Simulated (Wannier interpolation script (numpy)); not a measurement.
# How Ba turns charge current into spin current

Ba in the cubic space group Fm3̄m; a = 6.465 Å. Bands with spin–orbit coupling from PBE in the unnamed code were turned into Wannier functions on 4 × 4 × 4 k-points and interpolated to 84 × 84 × 84 for the sum, with Fermi occupations at 100 K. The component σ^z_xy gives the flow along x of spin along z when the field points along y; the unit is (ħ/e) S/cm, and numbers given in ħ/2e are twice as large. In this cubic crystal one number holds for every such set of perpendicular axes, up to the sign.

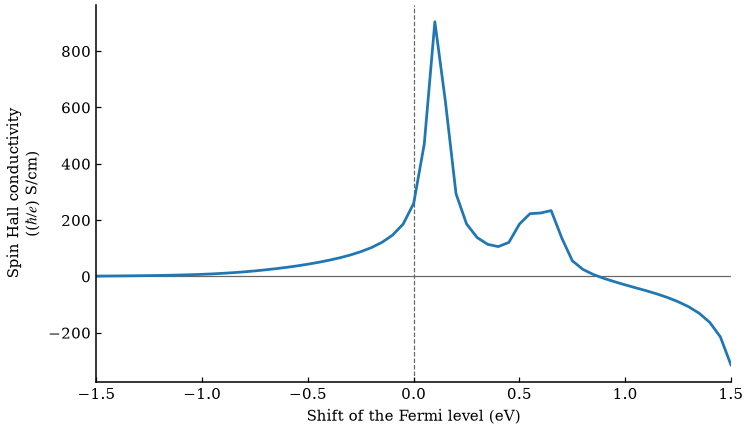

At the Fermi level the spin Hall conductivity is 260 (ħ/e) S/cm. A shift by up to 0.1 eV either way takes it anywhere between 147 and 904 (ħ/e) S/cm. The curve crosses zero at about +0.85 eV. Other potentials or Wannier functions can move such values by a tenth or more. Small kinks in the curve can come from the finite mesh. Moving along the axis means filling or emptying the same bands, so it only hints at what an alloy would do. The sum holds the intrinsic contribution only, without scattering. Ba normally takes another structure (Im3̄m).

The underlying crystal structure is not the ambient form of Ba, or its cell was measured under non-ambient conditions.

Unless a measurement is named, the values are calculated.

Measured cost: 15 s on 2 threads of Arm Neoverse V2, shared host (Wannier interpolation script, sums over meshes up to 84×84×84, PBE, spin-orbit, Ba, 1 atom, k-mesh 4×4×4, cutoff 420 eV). The earlier runs whose files it reads are not counted.
